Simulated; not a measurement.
## The self-interstitial O_i (7-fold void) in Li3VO4 (Pmn2_1) at charge −2

One charge state (−2) of a self-interstitial in Li3VO4 (Pmn2_1), run in a cell of 64 host atoms with 1 O put in.

Method: plane-wave PAW DFT, PBEsol; relaxation and single points of a defect supercell at fixed charge in a uniform background.

### Step 1. The structure

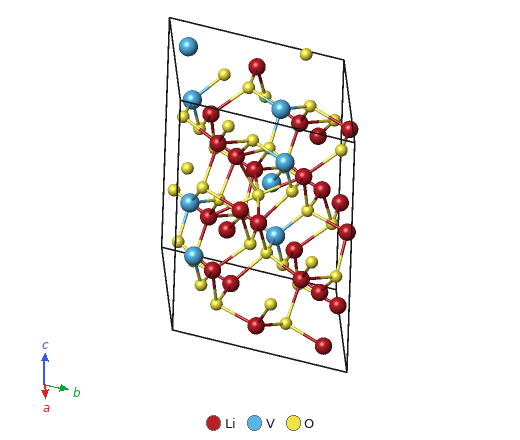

Start, viewed slightly off an axis; lithium red, vanadium blue, oxygen yellow. Bonds to atoms that aren't drawn are left out. Some periodic images of atoms are drawn too.

The cell holds 65 atoms: 24 Li, 8 V and 33 O. Cell: a = 9.648 Å, b = 9.648 Å, c = 9.648 Å, α = 98.7°, β = 111.7°, γ = 118.7°. It derives from Li3VO4 (space group Pmn2_1). Nearest the centre at fractional (0.656, 0.388, 0.268): O65 at 0.00 Å, O37 at 2.05 Å, Li4 at 2.06 Å, Li15 at 2.06 Å, O47 at 2.07 Å, O51 at 2.07 Å, Li23 at 2.08 Å, V28 at 2.27 Å. The cell carries charge −2.

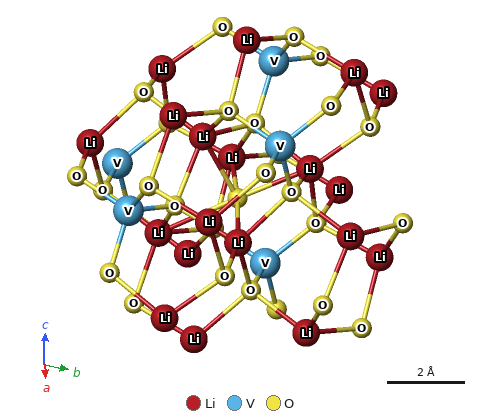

The atoms within 5 Å of the centre.

The host's dielectric constants go in as inputs: (3.25, 3.13, 3.33) for the electrons alone, (6.65, 6.29, 7.70) with the ions, from a response run on this crystal (DFPT, PBEsol) at that run's own cell.

The cell's shortest repeat is 9.6 Å.

### Step 2. Relaxation, PBEsol

Each atom starts 0.05 Å or so off its site in a random direction: a symmetric start keeps its symmetry, and would miss off-centre moves and Jahn–Teller distortions. Forces are taken at one point at (¼, ¼, ¼). The cell holds 2 electrons more than the neutral one, with a uniform background that keeps it neutral on the whole.

The input, qm2.relax/input.yaml:

```yaml
crystal:
  lattice:
    - [-6.28601216, 5.41796067, 4.92165736]
    - [6.28601216, -5.41796067, 4.92165736]
    - [6.28601216, 5.41796067, -4.92165736]
  atoms:
    - { symbol: Li, position: [0.33914451, 0.12883353, 0.45779915] }
    - { symbol: Li, position: [0.33914451, 0.62883353, 0.95779915] }
    - { symbol: Li, position: [0.83914451, 0.12883353, 0.95779915] }
    - { symbol: Li, position: [0.83914451, 0.62883353, 0.45779915] }
    - { symbol: Li, position: [0.42103438, 0.38134536, 0.29220085] }
    - { symbol: Li, position: [0.42103438, 0.88134536, 0.79220085] }
    - { symbol: Li, position: [0.92103438, 0.38134536, 0.79220085] }
    - { symbol: Li, position: [0.92103438, 0.88134536, 0.29220085] }
    - { symbol: Li, position: [0.42103438, 0.12883353, 0.03968902] }
    - { symbol: Li, position: [0.42103438, 0.62883353, 0.53968902] }
    - { symbol: Li, position: [0.92103438, 0.12883353, 0.53968902] }
    - { symbol: Li, position: [0.92103438, 0.62883353, 0.03968902] }
    - { symbol: Li, position: [0.33914451, 0.38134536, 0.71031098] }
    - { symbol: Li, position: [0.33914451, 0.88134536, 0.21031098] }
    - { symbol: Li, position: [0.83914451, 0.38134536, 0.21031098] }
    - { symbol: Li, position: [0.83914451, 0.88134536, 0.71031098] }
    - { symbol: Li, position: [0.08861835, 0.25533765, 0.33328069] }
    - { symbol: Li, position: [0.08861835, 0.75533765, 0.83328069] }
    - { symbol: Li, position: [0.58861835, 0.25533765, 0.83328069] }
    - { symbol: Li, position: [0.58861835, 0.75533765, 0.33328069] }
    - { symbol: Li, position: [0.17205696, 0.25533765, 0.91671931] }
    - { symbol: Li, position: [0.17205696, 0.75533765, 0.41671931] }
    - { symbol: Li, position: [0.67205696, 0.25533765, 0.41671931] }
    - { symbol: Li, position: [0.67205696, 0.75533765, 0.91671931] }
    - { symbol: V, position: [0.08546854, 0.00052658, 0.08494196] }
    - { symbol: V, position: [0.08546854, 0.50052658, 0.58494196] }
    - { symbol: V, position: [0.58546854, 0.00052658, 0.58494196] }
    - { symbol: V, position: [0.58546854, 0.50052658, 0.08494196] }
    - { symbol: V, position: [0.16558462, 0.00052658, 0.66505804] }
    - { symbol: V, position: [0.16558462, 0.50052658, 0.16505804] }
    - { symbol: V, position: [0.66558462, 0.00052658, 0.16505804] }
    - { symbol: V, position: [0.66558462, 0.50052658, 0.66505804] }
    - { symbol: O, position: [0.21519257, 0.1676592, 0.27234663] }
    - { symbol: O, position: [0.21519257, 0.6676592, 0.77234663] }
    - { symbol: O, position: [0.71519257, 0.1676592, 0.77234663] }
    - { symbol: O, position: [0.71519257, 0.6676592, 0.27234663] }
    - { symbol: O, position: [0.41314872, 0.32682811, 0.08632061] }
    - { symbol: O, position: [0.41314872, 0.82682811, 0.58632061] }
    - { symbol: O, position: [0.91314872, 0.32682811, 0.58632061] }
    - { symbol: O, position: [0.91314872, 0.82682811, 0.08632061] }
    - { symbol: O, position: [0.21519257, 0.44284594, 0.54753337] }
    - { symbol: O, position: [0.21519257, 0.94284594, 0.04753337] }
    - { symbol: O, position: [0.71519257, 0.44284594, 0.04753337] }
    - { symbol: O, position: [0.71519257, 0.94284594, 0.54753337] }
    - { symbol: O, position: [0.14531257, 0.44284594, 0.97765337] }
    - { symbol: O, position: [0.14531257, 0.94284594, 0.47765337] }
    - { symbol: O, position: [0.64531257, 0.44284594, 0.47765337] }
    - { symbol: O, position: [0.64531257, 0.94284594, 0.97765337] }
    - { symbol: O, position: [0.14531257, 0.1676592, 0.70246663] }
    - { symbol: O, position: [0.14531257, 0.6676592, 0.20246663] }
    - { symbol: O, position: [0.64531257, 0.1676592, 0.20246663] }
    - { symbol: O, position: [0.64531257, 0.6676592, 0.70246663] }
    - { symbol: O, position: [0.37002561, 0.05452162, 0.81550399] }
    - { symbol: O, position: [0.37002561, 0.55452162, 0.31550399] }
    - { symbol: O, position: [0.87002561, 0.05452162, 0.31550399] }
    - { symbol: O, position: [0.87002561, 0.55452162, 0.81550399] }
    - { symbol: O, position: [0.48901763, 0.05452162, 0.43449601] }
    - { symbol: O, position: [0.48901763, 0.55452162, 0.93449601] }
    - { symbol: O, position: [0.98901763, 0.05452162, 0.93449601] }
    - { symbol: O, position: [0.98901763, 0.55452162, 0.43449601] }
    - { symbol: O, position: [0.49050749, 0.32682811, 0.66367939] }
    - { symbol: O, position: [0.49050749, 0.82682811, 0.16367939] }
    - { symbol: O, position: [0.99050749, 0.32682811, 0.16367939] }
    - { symbol: O, position: [0.99050749, 0.82682811, 0.66367939] }
    - { symbol: O, position: [0.655866, 0.388351, 0.267515] }
  host:
    repeats: [1, 1, 1]
    atoms:
      - { symbol: Li, position: [0.33914451, 0.12883353, 0.45779915] }
      - { symbol: Li, position: [0.33914451, 0.62883353, 0.95779915] }
      # ... 62 more atoms of the perfect host
total_charge: -2
basis:
  ecutwfc: 420
  xc_grid: 2
hamiltonian:
  xc: pbesol
kpoints:
  mp_grid: { grid: [1, 1, 1], shift: [0.25, 0.25, 0.25] }
scf:
  occupations: { method: fixed }
  max_iter: 60
output:
  forces: true
  charged_corrections:
    epsilon: [3.25, 3.13, 3.33]
    static_epsilon: [6.65, 6.29, 7.7]
    defect_position: [0.655866, 0.388351, 0.267515]
relax:
  f_tol: 0.02
  max_steps: 80
  random_displacement: { amplitude: 0.05, seed: 8055 }
checkpoint:
  write: "../qm2.relax.run"
  compress: false
  write_wavefunctions: true
  write_every: 100000
```

Started as:

```
$ dft run input.yaml --threads 4 --pin off --max-ram 7536MiB --backend cpu --events-out ev --progress --plain --runs-dir out
```

Numbers of over 12 decimals in the logs are rounded to 6 here.

The log of the run:

```text
[... repeated set-up lines and file paths are left out, and long positions are rounded to six places ...]
Engine: dft, aarch64-unknown-linux-gnu
Pseudopotentials: kind: paw
Pseudopotential: Li, paw, valence charge 3, recommended cutoff 420 eV (normal), Li.paw
Pseudopotential: V, paw, valence charge 13, recommended cutoff 420 eV (normal), V.paw
Pseudopotential: O, paw, valence charge 6, recommended cutoff 420 eV (normal), O.paw
Functional definition: PBEsol
  exchange = pbesol_x
  correlation = pbesol_c
Crystal: 65 atoms, lattice volume = 670.475 Å³
Basis set: ecut = 420 eV, 13091 PW (Γ), exchange–correlation on 144×144×144 points (8 copies of the dense FFT grid, shifted against one another)
Bands: 253, of which v1, the nominal top of the filled ones, is band 188 counted from 1 (187 counted from 0)
Symmetry: 1 space group operations
k-points: 1
Non-local potential: Li, projectors of the file, l = 0: 3, l = 1: 2, l = 2: 1
Non-local potential: V, projectors of the file, l = 0: 3, l = 1: 2, l = 2: 3, l = 3: 1
Non-local potential: O, projectors of the file, l = 0: 2, l = 1: 2, l = 2: 1
PAW form: soft (Blöchl's): semilocal exchange-correlation on the pseudo side does not see the compensation charge
PAW frozen core: V, regenerated for the run's functional, and the local potential with it (the file was generated under x = pbe(κ = 0.804, μ = 0.219515), c = pbe(β = 0.066725))
PAW frozen core: O, regenerated for the run's functional, and the local potential with it (the file was generated under x = pbe(κ = 0.804, μ = 0.219515), c = pbe(β = 0.066725))
PAW one-centre angular grid: Li, 110 points (default); XC on 64 Gauss nodes
PAW one-centre angular grid: V, 590 points (default); XC on 64 Gauss nodes
PAW one-centre angular grid: O, 110 points (default); XC on 64 Gauss nodes
Initial density: superposition of atomic densities (neutral atoms scaled as one to the charged cell's electrons: chi_scale 0, normalization atom), corrected by the library's trained network
Initial wavefunctions: pseudopotential atomic-orbital guess
Functional: x = pbesol(κ = 0.804, μ = 0.123457), c = pbesol(β = 0.046)
SCF iter   1: F=—  HF=-46516.949261 eV  |F-HF|=—  |Δ(HF+E_count)|=         —  Δρ=3.77e-2  dr2=1.46e1  ethr=1.77e-3  ⟨swp⟩=4.0  Hψ=649  notcnv=0  defer=59
preconditioner: auto → Resta (q_TF=auto, 2.478 Å⁻¹)  ε∞=4.8  [insulator: Δε(μ)=2.436 eV  Ē_g=11.977 eV  n_scr=170 (ndim 8)  ℏωp=23.3 eV  f_vac=0.044  ε∞_Penn≈4.8]
SCF iter   2: F=—  HF=-46518.001758 eV  |F-HF|=—  |Δ(HF+E_count)|=    1.05e0  Δρ=1.18e-1  dr2=1.75e2  ethr=1.77e-3  ⟨swp⟩=2.0  Hψ=371  notcnv=0  defer=58  recentre
SCF iter   3: F=—  HF=-46516.009860 eV  |F-HF|=—  |Δ(HF+E_count)|=    1.99e0  Δρ=3.07e-2  dr2=1.07e1  ethr=1.77e-3  ⟨swp⟩=2.0  Hψ=408  notcnv=0  defer=55
SCF iter   4: F=—  HF=-46515.016494 eV  |F-HF|=—  |Δ(HF+E_count)|=   9.93e-1  Δρ=2.07e-2  dr2=5.64e0  ethr=1.77e-3  ⟨swp⟩=2.0  Hψ=268  notcnv=0  defer=61
SCF iter   5: F=—  HF=-46514.170452 eV  |F-HF|=—  |Δ(HF+E_count)|=   8.46e-1  Δρ=8.33e-3  dr2=1.15e0  ethr=1.50e-3  ⟨swp⟩=2.0  Hψ=267  notcnv=0  defer=62
SCF iter   6: F=—  HF=-46514.065362 eV  |F-HF|=—  |Δ(HF+E_count)|=   1.05e-1  Δρ=7.71e-3  dr2=8.95e-1  ethr=3.05e-4  ⟨swp⟩=2.0  Hψ=369  notcnv=0  defer=59
SCF iter   7: F=—  HF=-46513.983171 eV  |F-HF|=—  |Δ(HF+E_count)|=   8.22e-2  Δρ=4.64e-3  dr2=3.33e-1  ethr=2.38e-4  ⟨swp⟩=2.0  Hψ=201  notcnv=0  defer=63
SCF iter   8: F=—  HF=-46513.962815 eV  |F-HF|=—  |Δ(HF+E_count)|=   2.04e-2  Δρ=4.43e-3  dr2=2.89e-1  ethr=8.86e-5  ⟨swp⟩=2.0  Hψ=263  notcnv=0  defer=63
SCF iter   9: F=—  HF=-46513.943758 eV  |F-HF|=—  |Δ(HF+E_count)|=   1.91e-2  Δρ=2.42e-3  dr2=8.97e-2  ethr=7.69e-5  ⟨swp⟩=2.0  Hψ=198  notcnv=0  defer=61
SCF iter  10: F=—  HF=-46514.168307 eV  |F-HF|=—  |Δ(HF+E_count)|=   2.25e-1  Δρ=6.31e-2  dr2=4.80e1  ethr=2.39e-5  ⟨swp⟩=2.0  Hψ=297  notcnv=0  defer=63  recentre
SCF iter  11: F=—  HF=-46513.938645 eV  |F-HF|=—  |Δ(HF+E_count)|=   2.30e-1  Δρ=1.57e-3  dr2=3.12e-2  ethr=2.39e-5  ⟨swp⟩=2.0  Hψ=293  notcnv=0  defer=63
SCF iter  12: F=—  HF=-46514.000708 eV  |F-HF|=—  |Δ(HF+E_count)|=   6.21e-2  Δρ=5.39e-2  dr2=3.15e1  ethr=8.29e-6  ⟨swp⟩=2.0  Hψ=263  notcnv=0  defer=63  recentre
SCF iter  13: F=—  HF=-46513.937708 eV  |F-HF|=—  |Δ(HF+E_count)|=   6.30e-2  Δρ=1.23e-3  dr2=1.31e-2  ethr=8.29e-6  ⟨swp⟩=2.0  Hψ=201  notcnv=0  defer=58
SCF iter  14: F=—  HF=-46513.937905 eV  |F-HF|=—  |Δ(HF+E_count)|=   1.97e-4  Δρ=1.74e-3  dr2=3.30e-2  ethr=3.48e-6  ⟨swp⟩=2.0  Hψ=197  notcnv=0  defer=57  recentre
SCF iter  15: F=—  HF=-46513.937710 eV  |F-HF|=—  |Δ(HF+E_count)|=   1.95e-4  Δρ=1.44e-3  dr2=2.19e-2  ethr=3.48e-6  ⟨swp⟩=1.0  Hψ=196  notcnv=0  defer=57
SCF iter  16: F=—  HF=-46513.937554 eV  |F-HF|=—  |Δ(HF+E_count)|=   1.56e-4  Δρ=1.40e-3  dr2=1.90e-2  ethr=3.48e-6  ⟨swp⟩=1.0  Hψ=196  notcnv=0  defer=57
SCF iter  17: F=—  HF=-46513.937400 eV  |F-HF|=—  |Δ(HF+E_count)|=   1.54e-4  Δρ=1.35e-3  dr2=1.74e-2  ethr=3.48e-6  ⟨swp⟩=1.0  Hψ=196  notcnv=0  defer=57
SCF iter  18: F=—  HF=-46513.937338 eV  |F-HF|=—  |Δ(HF+E_count)|=   6.19e-5  Δρ=1.36e-3  dr2=1.99e-2  ethr=3.48e-6  ⟨swp⟩=1.0  Hψ=196  notcnv=0  defer=57
SCF iter  19: F=—  HF=-46513.937188 eV  |F-HF|=—  |Δ(HF+E_count)|=   1.50e-4  Δρ=1.20e-3  dr2=1.50e-2  ethr=3.48e-6  ⟨swp⟩=1.0  Hψ=196  notcnv=0  defer=57
[...]
greatest PAW one-centre occupation: 1.000 electrons in one spin orbital (limit 2), on the Li atom at site 14 (counted from 0), in its partial waves of l = 0
relax step   1: F+E_penalty+E_count = -46513.93620748 eV  Δ(F+E_penalty+E_count) = +0.000e0 eV  max|allowed force component| = 3.773e0 eV/Å  Δτ_max = 0.0000 Å  (27 SCF iters, dr2 threshold 1.00e-5 eV, accepted)
[...]
relax step   2: F+E_penalty+E_count = -46516.89893591 eV  Δ(F+E_penalty+E_count) = -2.963e0 eV  max|allowed force component| = 2.644e0 eV/Å  Δτ_max = 0.1959 Å  (10 SCF iters, dr2 threshold 1.00e-4 eV, accepted)
relax step   3: F+E_penalty+E_count = -46518.74763760 eV  Δ(F+E_penalty+E_count) = -1.849e0 eV  max|allowed force component| = 9.217e-1 eV/Å  Δτ_max = 0.1948 Å  (9 SCF iters, dr2 threshold 1.00e-4 eV, accepted)
relax step   4: F+E_penalty+E_count = -46518.62832026 eV  Δ(F+E_penalty+E_count) = +1.193e-1 eV  max|allowed force component| = 6.719e-1 eV/Å  Δτ_max = 0.2000 Å  (8 SCF iters, dr2 threshold 1.00e-4 eV, rejected (line search))
relax step   5: F+E_penalty+E_count = -46518.95519186 eV  Δ(F+E_penalty+E_count) = -2.076e-1 eV  max|allowed force component| = 2.514e-1 eV/Å  Δτ_max = 0.0979 Å  (13 SCF iters, accepted)
relax step   6: F+E_penalty+E_count = -46518.96740634 eV  Δ(F+E_penalty+E_count) = -1.221e-2 eV  max|allowed force component| = 1.434e-1 eV/Å  Δτ_max = 0.0192 Å  (8 SCF iters, dr2 threshold 4.70e-6 eV, accepted)
relax step   7: F+E_penalty+E_count = -46518.96997292 eV  Δ(F+E_penalty+E_count) = -2.567e-3 eV  max|allowed force component| = 5.610e-2 eV/Å  Δτ_max = 0.0230 Å  (9 SCF iters, dr2 threshold 1.53e-6 eV, accepted)
relax step   8: F+E_penalty+E_count = -46518.97103958 eV  Δ(F+E_penalty+E_count) = -1.067e-3 eV  max|allowed force component| = 3.703e-2 eV/Å  Δτ_max = 0.0201 Å  (8 SCF iters, dr2 threshold 4.82e-7 eV, accepted)
[...]
relax step   9: F+E_penalty+E_count = -46518.97151859 eV  Δ(F+E_penalty+E_count) = -4.790e-4 eV  max|allowed force component| = 9.765e-3 eV/Å  Δτ_max = 0.0091 Å  (8 SCF iters, accepted)
NSCF: frozen V_eff on 1 k-points
the band table was solved once a step of the walk had ended and its energy, with any forces and stress, was formed, with the checks that follow a solve (1038 applications of the Hamiltonian). They found nothing against the state; [...]
SCF converged after 8 iterations
Free energy (F): -46518.971519 eV
Harris-Foulkes:  -46518.971519 eV  (|F-HF|=2.92e-8)
Internal energy: -46518.971519 eV  (E = F + TS)
E sigma→0 (E₀):  -46518.971519 eV
Fermi energy:    5.010827 eV
--- Per-component energies (eV) ---
  E_band       = -4876.186253
  E_kinetic    = 9040.181793
  E_local      = -29330.685958  (includes V_loc(G=0)·N_el)
  E_nonlocal   = 413.495816
  E_hartree    = 11390.552854
  E_xc         = -3724.864271
  E_vxc        = -4773.215003  (∫ρ·V_xc dr)
  E_paw        = -14171.143596  (= ΣΔE_a)
  E_vpaw       = -3007.144876  (= ΣTr[D̂ρ^β])
  E_aug_tail   = 0.083796  (compensation charges beyond the density's cutoff)
  E_ewald      = -20138.953886
  E_core_change = 2.361934  (= ΣΔE_core)
  E_smearing   = -0.000000  (= −TS)
  E_closure    = -0.000000  (closes the sum)
  E_deformation_potential = -30.332987  (in the stress; not in F)
  Σ components = -46518.971519   (vs F -46518.971519, Δ=0.00e0)
--- Forces (eV/Å), atoms counted from 1 ---
  atom   1  Li    -0.00081206    -0.00143694     0.00129977
  atom   2  Li     0.00174222    -0.00048193    -0.00063344
  [... 1 atom left out ...]
  atom   4  Li     0.00133570     0.00291731     0.00055831
  atom   5  Li     0.00191716     0.00380503    -0.00054738
  [... 3 atoms left out ...]
  atom   9  Li    -0.00168262     0.00313814     0.00036358
  [... 5 atoms left out ...]
  atom  15  Li    -0.00125374     0.00457496    -0.00044770
  [... 7 atoms left out ...]
  atom  23  Li    -0.00054798    -0.00461191     0.00126136
  [... 4 atoms left out ...]
  atom  28  V     -0.00007386     0.00976473    -0.00384261
  [... 8 atoms left out ...]
  atom  37  O      0.00012229    -0.00369995     0.00096349
  [... 9 atoms left out ...]
  atom  47  O      0.00069805    -0.00196487     0.00147838
  [... 3 atoms left out ...]
  atom  51  O     -0.00161035    -0.00110333     0.00126995
  [... 13 atoms left out ...]
  atom  65  O      0.00028564    -0.00409598     0.00184117
  max |Σ_I F_I| component: 5.82e-5 eV/Å
--- Charged-cell corrections in eV (Makov–Payne, q = -2.000 e, ε = [6.650, 6.290, 7.700]) ---
  F (periodic)     = -46518.971519  (uncorrected; the corrections below are reported, never added to it)
  E_corr1          = +1.382556  (monopole, q²α_M/2ε̄L, of the cell on which ε is isotropic)
  F Makov-Payne    = -46517.588962  (F + E_corr1; no measured alignment; for a localised charge, not one spread in a band: unchecked)
  no potential alignment in this run, which stands beside a crystal: run the host's input off dft write-host-input, and read the two finished runs by dft place-levels (neither reads a slab, a wire or a sheet, whose cell leaves a vacuum)
--- Band table (eV) ---
  k-point 0: bands = ["-59.8871", "-59.7487", "-59.7311", "-59.7311", [... 245 left out ...] "13.8944", "13.9433", "14.0579", "14.1641"]
--- Relaxed structure (9 steps of the walk, 8 accepted, 0 SCFs on fresh bases) ---
  F+E_penalty+E_count = -46518.97151859 eV   max|allowed force component| = 9.765e-3 eV/Å
  atoms:
    - { symbol: Li, position: [0.346929, 0.139756, 0.461909] }
    - { symbol: Li, position: [0.345384, 0.613849, 0.961721] }
    [... 1 atom left out ...]
    - { symbol: Li, position: [0.815671, 0.605759, 0.432775] }
    - { symbol: Li, position: [0.434570, 0.376204, 0.275699] }
    [... 3 atoms left out ...]
    - { symbol: Li, position: [0.434559, 0.157884, 0.057419] }
    [... 5 atoms left out ...]
    - { symbol: Li, position: [0.815661, 0.381977, 0.208927] }
    [... 7 atoms left out ...]
    - { symbol: Li, position: [0.667501, 0.272605, 0.393969] }
    [... 4 atoms left out ...]
    - { symbol: V, position: [0.592073, 0.487986, 0.103138] }
    [... 8 atoms left out ...]
    - { symbol: O, position: [0.364440, 0.318798, 0.044668] }
    [... 9 atoms left out ...]
    - { symbol: O, position: [0.638739, 0.448865, 0.500217] }
    [... 3 atoms left out ...]
    - { symbol: O, position: [0.638739, 0.137600, 0.188914] }
    [... 13 atoms left out ...]
    - { symbol: O, position: [0.642159, 0.390138, 0.251080] }
```

Run time: 85 s. Hardware: 4 threads of Arm Neoverse V1, shared host; peak memory 1.3 GiB.

The steps of the relaxation:

| step | energy less that of the first step (eV) | largest force component (eV/Å) |
| --- | --- | --- |
| 1 | 0.0000 | 3.7727 |
| 2 | -2.9627 | 2.6442 |
| 3 | -4.8114 | 0.9217 |
| 4 | -4.6921 | 0.6719 |
| 5 | -5.0190 | 0.2514 |
| 6 | -5.0312 | 0.1434 |
| 7 | -5.0338 | 0.0561 |
| 8 | -5.0348 | 0.0370 |
| 9 | -5.0353 | 0.0098 |

Relaxation step 4 was tried and not accepted.

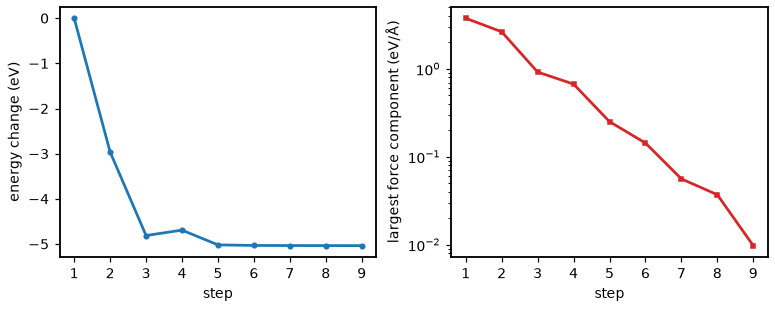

Energy and largest force along the relaxation.

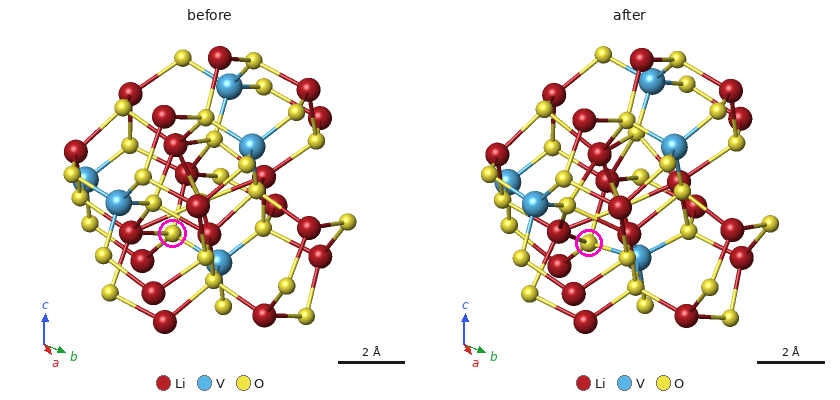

Before and after: the atoms that start within 5 Å of the centre. O37, which moves most, is ringed if it is among them.

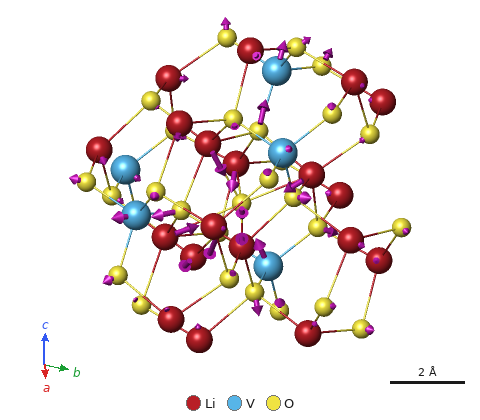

Displacements in the relaxation from the typed sites near the centre, exaggerated, the mean shift taken out; the longest in the cell stands for 0.45 Å.

The atoms that moved most (Å, from the sites as typed, ahead of the random displacement, the mean shift of all atoms taken out):

| atom | dx | dy | dz | length |
| --- | --- | --- | --- | --- |
| O37 | 0.000 | -0.443 | -0.074 | 0.449 |
| Li23 | 0.000 | -0.239 | 0.175 | 0.296 |
| O47 | 0.227 | 0.057 | -0.114 | 0.260 |
| O51 | -0.227 | 0.057 | -0.113 | 0.260 |
| Li5 | -0.215 | 0.014 | 0.123 | 0.248 |
| Li9 | 0.215 | 0.015 | 0.123 | 0.248 |
| Li21 | 0.000 | -0.229 | -0.084 | 0.244 |
| V28 | 0.000 | 0.205 | -0.118 | 0.237 |

The largest force component ends at 0.0098 eV/Å, within the tolerance of 0.02 eV/Å. The energy fell by 5.04 eV, counted from the randomly displaced start.

Neighbours of O65 at the end:

| atom | distance (Å) |
| --- | --- |
| V28 | 1.870 |
| Li4 | 1.896 |
| Li15 | 1.896 |
| Li23 | 1.933 |
| Li5 | 2.047 |
| Li9 | 2.047 |
| O37 | 2.344 |
| O51 | 2.401 |
| O47 | 2.401 |

[end of part 1 of 2]

[Logs are printed without paths, hosts, clocks, repeated set-up lines and the standing remarks that a program may print on its own settings, such as how far it seeks lower states.]

[Hosts, paths, dates, database ids (printed as entryN), source tags and the programs' standing remarks are cut or masked in the printed files.]

[A defect's name tells the site on which it was built; relaxed atoms can leave that site.]

[For some hosts the program warned that the k-mesh of the response run may be too coarse for force constants and the static dielectric constant; such warnings are not shown here.]
